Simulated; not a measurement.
## Run report: Si2H4O2F2, molecular dynamics (part 1 of 2)

Si2H4O2F2, SMILES O[SiH](F)O[SiH2]F, computed with RKS BLYP/def2-SVP.

The geometry comes from this level: PBE0-D4/def2-TZVP. Figures and captions count atoms from 1; the log counts them from 0 in places.

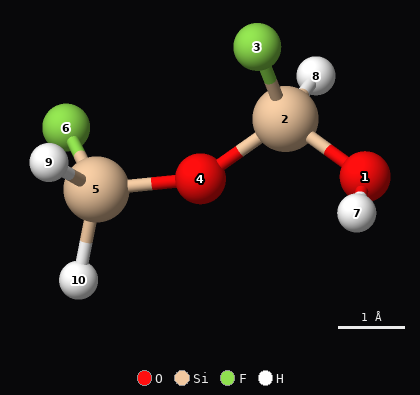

Fig. 1: The structure as given in the input (ball-and-stick view, seen at a tilt; atoms are numbered from 1 in the order of the input). Bond lengths as drawn: F–Si 1.59 Å, H–O 0.96 Å, H–Si 1.47 to 1.48 Å and O–Si 1.62 Å.

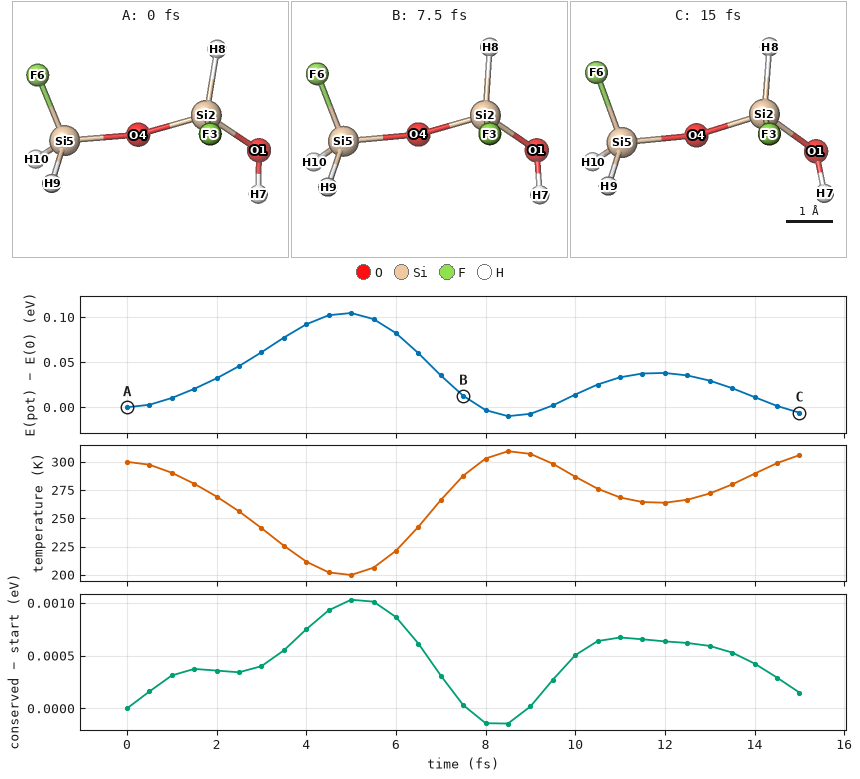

Fig. 2: Frames of the molecular dynamics (ball-and-stick, seen at a tilt) above the curves, on which the letters mark them. The trajectory kept here has 31 frames over 15 fs. The temperature starts at 300 K, ranges from 200 to 309 K and averages 286 K over the second half. The potential energy ends 0.006 eV below its first value. The conserved quantity stays within 0.0012 eV. After an unweighted best fit of the last frame on the first, the root-mean-square displacement is 0.14 Å, and H7 has moved furthest (0.30 Å).

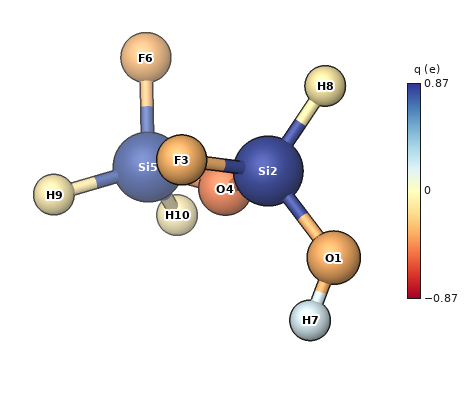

Fig. 3: Mulliken charges, as the colour of each atom (ball-and-stick view, seen at a tilt; atoms are numbered from 1 in the order of the input). By element: O −0.48 to −0.34, Si +0.78 to +0.83, F −0.33 to −0.32 and H −0.12 to +0.20 e.

These pictures come from the run below.

Input:
```yaml
crystal:
  periodic: [false, false, false]
  atoms:
    - {symbol: O, position_ang: [-1.492679, -1.073703, 1.742245]}
    - {symbol: Si, position_ang: [-0.408352, 0.033144, 1.274941]}
    - {symbol: F, position_ang: [-1.082512, 1.471553, 1.182658]}
    - {symbol: O, position_ang: [0.171587, -0.308089, -0.200846]}
    - {symbol: Si, position_ang: [0.907289, 0.142929, -1.574201]}
    - {symbol: F, position_ang: [2.305510, 0.818707, -1.221931]}
    - {symbol: H, position_ang: [-2.239327, -1.284748, 1.180220]}
    - {symbol: H, position_ang: [0.653041, 0.066862, 2.284292]}
    - {symbol: H, position_ang: [0.092639, 1.148435, -2.287459]}
    - {symbol: H, position_ang: [1.175903, -1.066288, -2.376819]}
basis:
  gaussian: {orbitals: def2-SVP}
hamiltonian: {xc: {name: BLYP}}
md: {timestep: 0.5 fs, n_steps: 30, ensemble: nve, temperature: 300, initial_velocities: maxwell_boltzmann, seed: 525}
```

Launched with:
```bash
dft run in.yaml --threads 4 --pin off --events-out ev --progress --plain --max-ram 10444MiB
```

Output:
```
Functional definition: BLYP
  name "BLYP"
  cite "Becke, Phys. Rev. A 38, 3098 (1988) doi:10.1103/PhysRevA.38.3098"
  cite "Lee, Yang & Parr, Phys. Rev. B 37, 785 (1988) doi:10.1103/PhysRevB.37.785"
  parameter beta = 0.0042
  parameter a = 0.04918
  parameter b = 0.132
  parameter c = 0.2533
  parameter d = 0.349
  exchange = b88_x(beta = beta)
  correlation = lyp_c(a = a, b = b, c = c, d = d)
1206 factors; their error is unknown
mean field evaluation 1: about -25328.0631 eV, gradient 8.9e1 eV
mean field evaluation 2: about -25287.6025 eV, gradient 1.7e2 eV
mean field evaluation 4: about -25340.7184 eV, gradient 1.3e1 eV
mean field evaluation 8: about -25340.9789 eV, gradient 1.5e-1 eV
mean field evaluation 16: about -25340.8931 eV, gradient 8.2e-5 eV
mean field -25340.89305842 eV, -931.2606432226 hartree, gradient 8.2e-5 eV, S^2 0.000000; 0 other end points of the search recorded, 0 dependent functions left out
the calculation of the forces begins
reference -25340.89341617 eV, -931.2606563696 hartree; 33, 33 occupied and 79, 79 virtual orbitals, 1206 factors
md step     0: t =     0.00 fs  T =   300.0 K  F+E_penalty+E_count = -25340.89305842 eV  E_kin = 0.310224 eV  conserved = -25340.58283442 eV  (26 SCF iters)
these checks for a lower state are left out or cut short: starts, cluster_reference, orbital_swaps, neighbouring_geometries, increment
1206 factors; their error is unknown
mean field -25340.89029667 eV, -931.2605417304 hartree, gradient 1.3e-5 eV, S^2 0.000000; 0 other end points of the search recorded, 0 dependent functions left out
the calculation of the forces begins
reference -25340.89065501 eV, -931.2605548992 hartree; 33, 33 occupied and 79, 79 virtual orbitals, 1206 factors
md step     1: t =     0.50 fs  T =   297.5 K  F+E_penalty+E_count = -25340.89029667 eV  E_kin = 0.307624 eV  conserved = -25340.58267293 eV  (29 SCF iters)
[... from here on the SCF iterations and repeated set-up lines of each step are left out, up to the last step ...]
md step     2: t =     1.00 fs  T =   290.3 K  F+E_penalty+E_count = -25340.88275776 eV  E_kin = 0.300237 eV  conserved = -25340.58252071 eV  (29 SCF iters)
md step     3: t =     1.50 fs  T =   280.6 K  F+E_penalty+E_count = -25340.87264543 eV  E_kin = 0.290187 eV  conserved = -25340.58245860 eV  (30 SCF iters)
md step     4: t =     2.00 fs  T =   269.3 K  F+E_penalty+E_count = -25340.86091309 eV  E_kin = 0.278438 eV  conserved = -25340.58247520 eV  (30 SCF iters)
md step     5: t =     2.50 fs  T =   256.2 K  F+E_penalty+E_count = -25340.84740530 eV  E_kin = 0.264914 eV  conserved = -25340.58249131 eV  (30 SCF iters)
md step     6: t =     3.00 fs  T =   241.3 K  F+E_penalty+E_count = -25340.83200176 eV  E_kin = 0.249569 eV  conserved = -25340.58243254 eV  (30 SCF iters)
md step     7: t =     3.50 fs  T =   225.7 K  F+E_penalty+E_count = -25340.81571699 eV  E_kin = 0.233434 eV  conserved = -25340.58228269 eV  (30 SCF iters)
md step     8: t =     4.00 fs  T =   211.7 K  F+E_penalty+E_count = -25340.80095828 eV  E_kin = 0.218875 eV  conserved = -25340.58208349 eV  (30 SCF iters)
md step     9: t =     4.50 fs  T =   202.1 K  F+E_penalty+E_count = -25340.79089919 eV  E_kin = 0.208996 eV  conserved = -25340.58190289 eV  (30 SCF iters)
md step    10: t =     5.00 fs  T =   199.8 K  F+E_penalty+E_count = -25340.78842400 eV  E_kin = 0.206621 eV  conserved = -25340.58180262 eV  (29 SCF iters)
md step    11: t =     5.50 fs  T =   206.3 K  F+E_penalty+E_count = -25340.79514078 eV  E_kin = 0.213320 eV  conserved = -25340.58182117 eV  (29 SCF iters)
md step    12: t =     6.00 fs  T =   221.3 K  F+E_penalty+E_count = -25340.81076015 eV  E_kin = 0.228793 eV  conserved = -25340.58196716 eV  (29 SCF iters)
md step    13: t =     6.50 fs  T =   242.5 K  F+E_penalty+E_count = -25340.83295731 eV  E_kin = 0.250739 eV  conserved = -25340.58221837 eV  (29 SCF iters)
md step    14: t =     7.00 fs  T =   266.1 K  F+E_penalty+E_count = -25340.85773964 eV  E_kin = 0.275218 eV  conserved = -25340.58252187 eV  (29 SCF iters)
md step    15: t =     7.50 fs  T =   287.7 K  F+E_penalty+E_count = -25340.88030254 eV  E_kin = 0.297501 eV  conserved = -25340.58280203 eV  (29 SCF iters)
md step    16: t =     8.00 fs  T =   303.0 K  F+E_penalty+E_count = -25340.89625551 eV  E_kin = 0.313282 eV  conserved = -25340.58297360 eV  (30 SCF iters)
md step    17: t =     8.50 fs  T =   309.4 K  F+E_penalty+E_count = -25340.90294365 eV  E_kin = 0.319967 eV  conserved = -25340.58297702 eV  (28 SCF iters)
md step    18: t =     9.00 fs  T =   307.1 K  F+E_penalty+E_count = -25340.90034842 eV  E_kin = 0.317534 eV  conserved = -25340.58281490 eV  (29 SCF iters)
md step    19: t =     9.50 fs  T =   298.3 K  F+E_penalty+E_count = -25340.89102676 eV  E_kin = 0.308465 eV  conserved = -25340.58256179 eV  (29 SCF iters)
md step    20: t =    10.00 fs  T =   286.8 K  F+E_penalty+E_count = -25340.87894743 eV  E_kin = 0.296619 eV  conserved = -25340.58232877 eV  (30 SCF iters)
md step    21: t =    10.50 fs  T =   276.2 K  F+E_penalty+E_count = -25340.86779923 eV  E_kin = 0.285605 eV  conserved = -25340.58219471 eV  (30 SCF iters)
md step    22: t =    11.00 fs  T =   268.5 K  F+E_penalty+E_count = -25340.85979276 eV  E_kin = 0.277632 eV  conserved = -25340.58216116 eV  (29 SCF iters)
md step    23: t =    11.50 fs  T =   264.4 K  F+E_penalty+E_count = -25340.85558400 eV  E_kin = 0.273406 eV  conserved = -25340.58217799 eV  (30 SCF iters)
md step    24: t =    12.00 fs  T =   263.8 K  F+E_penalty+E_count = -25340.85499534 eV  E_kin = 0.272797 eV  conserved = -25340.58219793 eV  (29 SCF iters)
md step    25: t =    12.50 fs  T =   266.4 K  F+E_penalty+E_count = -25340.85772307 eV  E_kin = 0.275510 eV  conserved = -25340.58221262 eV  (29 SCF iters)
md step    26: t =    13.00 fs  T =   272.0 K  F+E_penalty+E_count = -25340.86350765 eV  E_kin = 0.281267 eV  conserved = -25340.58224108 eV  (30 SCF iters)
md step    27: t =    13.50 fs  T =   280.0 K  F+E_penalty+E_count = -25340.87186918 eV  E_kin = 0.289565 eV  conserved = -25340.58230422 eV  (30 SCF iters)
md step    28: t =    14.00 fs  T =   289.5 K  F+E_penalty+E_count = -25340.88178464 eV  E_kin = 0.299377 eV  conserved = -25340.58240778 eV  (30 SCF iters)
md step    29: t =    14.50 fs  T =   298.9 K  F+E_penalty+E_count = -25340.89157901 eV  E_kin = 0.309038 eV  conserved = -25340.58254076 eV  (30 SCF iters)
these checks for a lower state are left out or cut short: starts, cluster_reference, orbital_swaps, neighbouring_geometries, increment
1206 factors; their error is unknown
mean field -25340.89907220 eV, -931.2608642252 hartree, gradient 1.5e-5 eV, S^2 0.000000; 0 other end points of the search recorded, 0 dependent functions left out
the calculation of the forces begins
reference -25340.89942670 eV, -931.2608772525 hartree; 33, 33 occupied and 79, 79 virtual orbitals, 1206 factors
1206 factors; their error is unknown
mean field evaluation 256: about -25340.9873 eV, gradient 1.7e-1 eV
mean field -25340.89907220 eV, -931.2608642252 hartree, gradient 1.5e-5 eV, S^2 0.000000; 1 other end points of the search recorded, 0 dependent functions left out
the calculation of the forces begins
reference -25340.89942670 eV, -931.2608772525 hartree; 33, 33 occupied and 79, 79 virtual orbitals, 1206 factors
md step    30: t =    15.00 fs  T =   306.0 K  F+E_penalty+E_count = -25340.89907220 eV  E_kin = 0.316389 eV  conserved = -25340.58268325 eV  (30 SCF iters)
Total energy: -25340.89942670 eV, -931.2608772525 hartree
Atom 0 at    -1.483759    -1.135742     1.709617 Å, force    -1.062783     0.831457    -0.163500 eV/Å
Atom 1 at    -0.391066     0.057605     1.291341 Å, force    -0.092384    -0.216563    -0.359097 eV/Å
Atom 2 at    -1.114551     1.544053     1.205315 Å, force     0.215998    -0.629143    -0.067881 eV/Å
Atom 3 at     0.179140    -0.413425    -0.209194 Å, force    -0.202742     0.563739    -0.045383 eV/Å
Atom 4 at     0.884186     0.132561    -1.612192 Å, force     1.233600     0.106298     0.561078 eV/Å
Atom 5 at     2.337912     0.845640    -1.177379 Å, force    -0.956488    -0.374938    -0.429563 eV/Å
Atom 6 at    -2.397315    -0.925028     1.351464 Å, force     0.979354    -0.416945     0.470714 eV/Å
Atom 7 at     0.755438     0.130884     2.212028 Å, force    -0.063997    -0.028112     0.242416 eV/Å
Atom 8 at     0.069443     1.115164    -2.347698 Å, force    -0.198987     0.332111    -0.032444 eV/Å
Atom 9 at     1.148437    -1.066889    -2.430361 Å, force     0.148429    -0.167904    -0.176341 eV/Å
Dipole moment:    -0.371469    -0.068546    -0.142296 e Å
```

Trajectory as extended XYZ (Å, eV, eV/Å), 31 frames, from step=0 to step=30:
```
10
Properties=species:S:1:pos:R:3:forces:R:3 step=0 time_fs=0.0 energy=-25340.89306 temperature=300.0
O    -1.4927   -1.0737    1.7422   -0.2640  -0.7295   0.8473
Si   -0.4084    0.0331    1.2749    0.7854  -0.2909   0.9452
F    -1.0825    1.4716    1.1827   -0.6893   1.5139  -0.1040
O     0.1716   -0.3081   -0.2008   -0.1065  -0.6686  -0.1637
Si    0.9073    0.1429   -1.5742   -0.5593  -0.2476  -1.2590
F     2.3055    0.8187   -1.2219    1.4150   0.6911   0.3411
H    -2.2393   -1.2847    1.1802   -0.6130  -0.1911  -0.4484
H     0.6530    0.0669    2.2843    0.1922  -0.0214   0.1860
H     0.0926    1.1484   -2.2875   -0.1801   0.1773  -0.1679
H     1.1759   -1.0663   -2.3768    0.0195  -0.2332  -0.1766
10
Properties=species:S:1:pos:R:3:forces:R:3 step=1 time_fs=0.5 energy=-25340.89030 temperature=297.5
O    -1.4902   -1.0741    1.7399   -0.0893  -0.7106   1.0299
Si   -0.4096    0.0340    1.2739    1.0247  -0.2667   1.1305
F    -1.0824    1.4717    1.1836   -0.7182   1.5509  -0.1095
O     0.1713   -0.3111   -0.1983   -0.0362  -0.6305  -0.3682
Si    0.9072    0.1430   -1.5742   -0.6957  -0.2534  -1.3751
F     2.3054    0.8189   -1.2207    1.3858   0.6822   0.3326
H    -2.2410   -1.2673    1.1856   -0.8516  -0.2537  -0.5993
H     0.6678    0.0713    2.2816    0.0267  -0.0328   0.0687
H     0.0855    1.1537   -2.3004   -0.0456   0.0198  -0.0283
H     1.1744   -1.0722   -2.3840   -0.0005  -0.1052  -0.0812
10
Properties=species:S:1:pos:R:3:forces:R:3 step=2 time_fs=1.0 energy=-25340.88276 temperature=290.3
O    -1.4878   -1.0746    1.7377   -0.0378  -0.7324   1.1191
Si   -0.4107    0.0348    1.2730    1.2517  -0.2356   1.3024
F    -1.0824    1.4721    1.1846   -0.7418   1.5780  -0.1143
O     0.1709   -0.3142   -0.1958    0.0335  -0.5916  -0.5683
Si    0.9070    0.1430   -1.5744   -0.8160  -0.2629  -1.4822
F     2.3054    0.8192   -1.2193    1.3469   0.6685   0.3212
H    -2.2448   -1.2504    1.1896   -0.9639  -0.2736  -0.6552
H     0.6826    0.0757    2.2791   -0.1347  -0.0443  -0.0416
H     0.0783    1.1589   -2.3133    0.0818  -0.1278   0.1058
H     1.1730   -1.0784   -2.3913   -0.0197   0.0217   0.0133
10
Properties=species:S:1:pos:R:3:forces:R:3 step=3 time_fs=1.5 energy=-25340.87264 temperature=280.6
O    -1.4854   -1.0752    1.7357   -0.1334  -0.7909   1.1033
Si   -0.4118    0.0356    1.2722    1.4596  -0.1982   1.4542
F    -1.0825    1.4727    1.1855   -0.7598   1.5951  -0.1184
O     0.1706   -0.3173   -0.1933    0.1014  -0.5522  -0.7616
Si    0.9068    0.1430   -1.5746   -0.9162  -0.2758  -1.5732
F     2.3056    0.8196   -1.2180    1.2988   0.6502   0.3070
H    -2.2509   -1.2342    1.1921   -0.9252  -0.2546  -0.6045
H     0.6971    0.0800    2.2765   -0.2856  -0.0555  -0.1397
H     0.0713    1.1639   -2.3260    0.1973  -0.2600   0.2298
H     1.1714   -1.0845   -2.3986   -0.0370   0.1419   0.1032
10
Properties=species:S:1:pos:R:3:forces:R:3 step=4 time_fs=2.0 energy=-25340.86091 temperature=269.3
O    -1.4830   -1.0760    1.7339   -0.3681  -0.8731   0.9932
Si   -0.4127    0.0364    1.2715    1.6429  -0.1557   1.5815
F    -1.0827    1.4735    1.1865   -0.7721   1.6020  -0.1219
O     0.1703   -0.3206   -0.1910    0.1663  -0.5122  -0.9454
Si    0.9065    0.1430   -1.5750   -0.9940  -0.2911  -1.6432
F     2.3060    0.8201   -1.2166    1.2420   0.6275   0.2902
H    -2.2591   -1.2186    1.1930   -0.7425  -0.2089  -0.4585
H     0.7109    0.0842    2.2735   -0.4209  -0.0661  -0.2218
H     0.0648    1.1682   -2.3382    0.2978  -0.3732   0.3406
H     1.1698   -1.0903   -2.4056   -0.0514   0.2508   0.1853
10
Properties=species:S:1:pos:R:3:forces:R:3 step=5 time_fs=2.5 energy=-25340.84741 temperature=256.2
O    -1.4807   -1.0768    1.7322   -0.7052  -0.9617   0.8171
Si   -0.4134    0.0372    1.2710    1.7976  -0.1097   1.6817
F    -1.0830    1.4745    1.1874   -0.7788   1.5982  -0.1247
O     0.1700   -0.3239   -0.1889    0.2271  -0.4717  -1.1172
Si    0.9061    0.1429   -1.5756   -1.0483  -0.3071  -1.6888
F     2.3065    0.8206   -1.2151    1.1769   0.6005   0.2709
H    -2.2692   -1.2035    1.1929   -0.4514  -0.1524  -0.2466
H     0.7237    0.0882    2.2700   -0.5370  -0.0759  -0.2857
H     0.0590    1.1717   -2.3495    0.3816  -0.4654   0.4362
H     1.1681   -1.0954   -2.4123   -0.0625   0.3451   0.2572
10
Properties=species:S:1:pos:R:3:forces:R:3 step=6 time_fs=3.0 energy=-25340.83200 temperature=241.3
O    -1.4785   -1.0779    1.7306   -1.0918  -1.0407   0.6111
Si   -0.4141    0.0380    1.2706    1.9212  -0.0622   1.7537
F    -1.0833    1.4757    1.1883   -0.7799   1.5837  -0.1270
O     0.1698   -0.3273   -0.1869    0.2827  -0.4307  -1.2750
Si    0.9056    0.1428   -1.5762   -1.0786  -0.3224  -1.7083
F     2.3072    0.8213   -1.2137    1.1041   0.5696   0.2493
H    -2.2803   -1.1888    1.1922   -0.1039  -0.0997  -0.0064
H     0.7352    0.0920    2.2658   -0.6316  -0.0845  -0.3302
H     0.0541    1.1740   -2.3598    0.4477  -0.5357   0.5154
H     1.1662   -1.0998   -2.4182   -0.0698   0.4224   0.3173
10
Properties=species:S:1:pos:R:3:forces:R:3 step=7 time_fs=3.5 energy=-25340.81572 temperature=225.7
O    -1.4764   -1.0790    1.7291   -1.4743  -1.0980   0.4087
Si   -0.4145    0.0387    1.2703    2.0121  -0.0153   1.7976
F    -1.0838    1.4771    1.1892   -0.7757   1.5585  -0.1287
O     0.1695   -0.3308   -0.1850    0.3318  -0.3893  -1.4165
Si    0.9050    0.1427   -1.5771   -1.0853  -0.3356  -1.7008
F     2.3080    0.8220   -1.2122    1.0243   0.5351   0.2256
H    -2.2917   -1.1743    1.1915    0.2476  -0.0607   0.2270
H     0.7452    0.0956    2.2609   -0.7031  -0.0917  -0.3548
H     0.0502    1.1750   -2.3689    0.4957  -0.5840   0.5776
H     1.1642   -1.1031   -2.4235   -0.0730   0.4810   0.3644
10
Properties=species:S:1:pos:R:3:forces:R:3 step=8 time_fs=4.0 energy=-25340.80096 temperature=211.7
O    -1.4745   -1.0804    1.7277   -1.8088  -1.1276   0.2350
Si   -0.4148    0.0395    1.2702    2.0697   0.0287   1.8139
F    -1.0844    1.4787    1.1900   -0.7665   1.5225  -0.1299
O     0.1694   -0.3343   -0.1835    0.3737  -0.3475  -1.5403
Si    0.9043    0.1426   -1.5781   -1.0689  -0.3457  -1.6663
F     2.3090    0.8227   -1.2106    0.9381   0.4974   0.2000
H    -2.3025   -1.1599    1.1913    0.5597  -0.0399   0.4269
H     0.7536    0.0990    2.2551   -0.7507  -0.0973  -0.3597
H     0.0476    1.1747   -2.3766    0.5258  -0.6105   0.6228
H     1.1620   -1.1053   -2.4278   -0.0720   0.5200   0.3976
```

Timing: the run behind this (10 atoms in its input) needed 27 s of wall time on 4 threads of AMD EPYC 7B13. The host was shared with other jobs. The program was a development build.
